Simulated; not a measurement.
# How the lattice of ZnCu takes up heat

ZnCu, cubic, space group Pm3̄m (No. 221); a = 2.908 Å. The phonons behind the curve were computed with PBEsol by linear response on a 4 × 4 × 4 mesh of wavevectors (a plane-wave cutoff of 420 eV and 16 × 16 × 16 k-points), at the computed lattice constants.

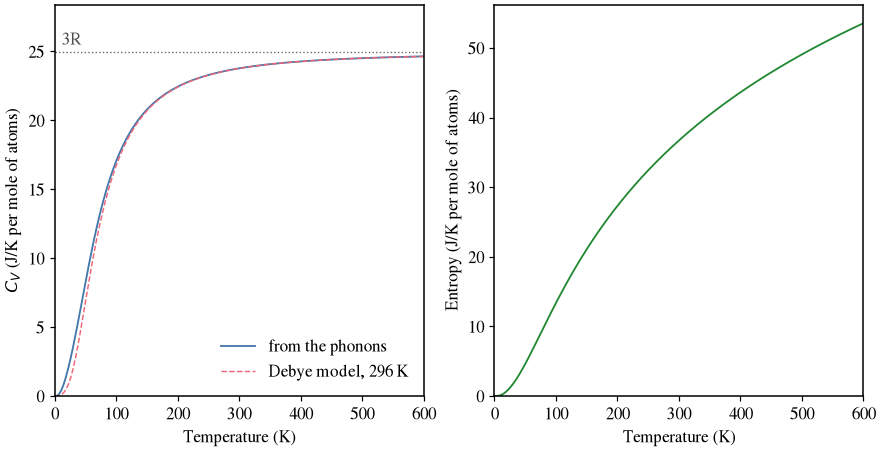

At 300 K the heat capacity is 23.8 J/K per mole of atoms, 95 % of the classical 3R = 24.9. Half of 3R is reached at 70 K and 90 % at 200 K. The highest phonon frequency is 237 cm⁻¹, which corresponds to 340 K: far below that temperature the stiffest modes are hardly excited. The dashed line is a Debye model with 296 K, taken from the second moment of the spectrum. It departs most near 38 K, where it is 1.7 J/K lower than the sum over the computed modes. The vibrational entropy at 300 K is 36.7 J/K per mole of atoms. All of this is harmonic, at constant volume.

Cost of the run (DFPT phonons, PBEsol, ZnCu, 2 atoms, k-mesh 16×16×16, cutoff 420 eV, q-mesh 4×4×4): 8.4 min of wall time on 4 threads of Arm Neoverse V1, shared host.
